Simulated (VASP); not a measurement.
# Electron bands of TiS₂, by element

TiS₂, trigonal, space group P3̄m1 (No. 164), a = 3.412 Å and c = 5.695 Å. An LDA calculation by VASP (a plane-wave cutoff of 350 eV and 12 × 12 × 6 k-points). The size of the dots shows how much of each state lies on each element, as shares of the weight projected on atoms.

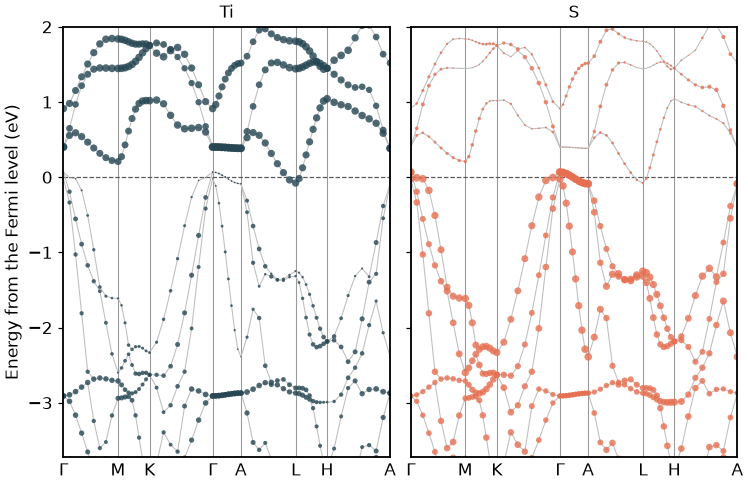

Within 0.3 eV of the Fermi level the states on these lines have 76 % of their weight on S and 24 % on Ti.

Measured cost: 23 s on 4 MPI ranks of Intel Xeon Platinum 8259CL at 2.50GHz (Skylake/Cascade Lake), shared host (VASP, SCF and bands, LDA, TiS2, 3 atoms, k-mesh 12×12×6, cutoff 350 eV).
